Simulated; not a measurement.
# K_i in K₄BeP₂: formation energy and charge states

A K interstitial, placed in a void with 4 neighbours (K_i) in K₄BeP₂ (R3̄m), in a supercell of 56 atoms, by PBEsol. Formation energies are given with chemical potentials of the pure elements. For K this is the K-rich limit, where the defect costs the least; other conditions shift all charge states alike. Each straight piece belongs to one charge state, whose charge is the slope; dots mark the transition levels.

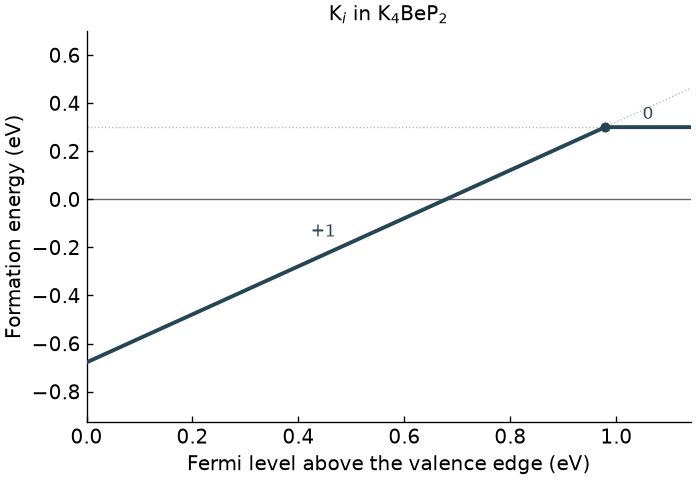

From the valence edge to the conduction edge the lowest charge state goes +1 → 0. The transition level is ε(+1/0) = 0.98 eV above the valence edge. ε(+1/0) lies so close to a band edge that a cell of 56 atoms can't tell it from a shallow level. The formation energy is negative below about 0.7 eV; the crystal would take up the defect until the Fermi level leaves that range.

| charge state | formation energy at the valence edge (eV) | at the conduction edge (eV) |
| --- | --- | --- |
| +1 | −0.68 | 0.46 |
| 0 | 0.30 | 0.30 |

Charge states from +1 to −1 were run. In charge state −1 carriers would sit in a band of the host, so it is left out. Only this site was run; in some charge states another one may be lower. The corrections for finite cell size reach 0.27 eV. PBEsol gives a gap of 1.14 eV, probably less than the measured one, and it can misplace deep levels by several tenths of an eV. The host's structure is taken as given; whether K₄BeP₂ has it at room conditions isn't tested.

Unless a measurement is named, the values are calculated.

Measured cost of this study's runs, whether or not they are used above, all on 4 threads of Arm Neoverse V2, shared host:

| run | level | formula | atoms | charge | k-mesh | cutoff | wall time |
| --- | --- | --- | --- | --- | --- | --- | --- |
| cell relaxation | PBEsol | K4BeP2 | 7 | 0 | 6×6×6 | 420 eV | 13 s |
| DFPT phonons | PBEsol | K4BeP2 | 7 | 0 | 5×5×5 | 420 eV | 2.7 min |
| relaxation of atoms | PBEsol | K33Be8P16 | 57 | -1 | 1×1×1 | 420 eV | 42 s |
| relaxation of atoms | PBEsol, spin-polarised | K33Be8P16 | 57 | 0 | 1×1×1 | 420 eV | 85 s |
| relaxation of atoms | PBEsol | K33Be8P16 | 57 | +1 | 1×1×1 | 420 eV | 41 s |
| relaxation of atoms | PBEsol | K4BeP2 | 7 in the unit cell | 0 | 1×1×1 | 420 eV | 23 s |
| SCF, from a saved state | PBEsol | K33Be8P16 | 57 | -1 | 1×1×1 | 420 eV | 9 s |
| SCF and fields at the nuclei, from a saved state | PBEsol, spin-polarised | K33Be8P16 | 57 | 0 | 1×1×1 | 420 eV | 21 s |
| SCF, from a saved state | PBEsol | K33Be8P16 | 57 | +1 | 1×1×1 | 420 eV | 8.9 s |
| SCF | PBEsol | K4BeP2 | 56 | 0 | 1×1×1 | 420 eV | 21 s |
| place-levels (post-processing) | PBEsol | K33Be8P16 | 57 | 0 | – | – | 7.7 s |

Each time is that of one step. Some steps read the files of earlier runs, which need not all be listed here.
